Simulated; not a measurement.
# Pb on the Li site in LiF: how the atoms around it move

Pb on the Li site in LiF, a crystal with space group Fm3̄m: charge state −1, in a supercell of 54 atoms. The atoms were relaxed with PBEsol.

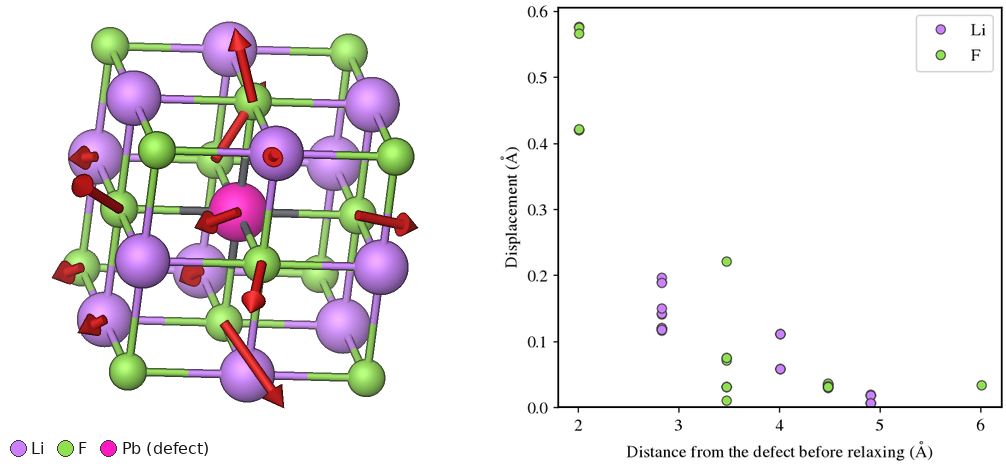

Left: the surroundings of the defect before relaxing, with arrows 3 times as long as the displacements. Right: how far each other atom moves.

The nearest neighbours of the Pb atom are six F. Their distance from it grows from 2.00 to 2.43 Å on average. They don't all do so alike: afterwards they lie between 2.29 and 2.58 Å away. Pb itself leaves the site's centre by 0.33 Å. The largest displacement of another atom is 0.58 Å; beyond 4.2 Å, half the shortest distance between a defect and its periodic image, no atom moves by more than 0.04 Å.

Measured cost: 55 s on 4 threads of Arm Neoverse V1, shared host (relaxation of atoms, PBEsol, Li26PbF27, 54 atoms, charge -1, k-mesh 1×1×1, cutoff 420 eV).
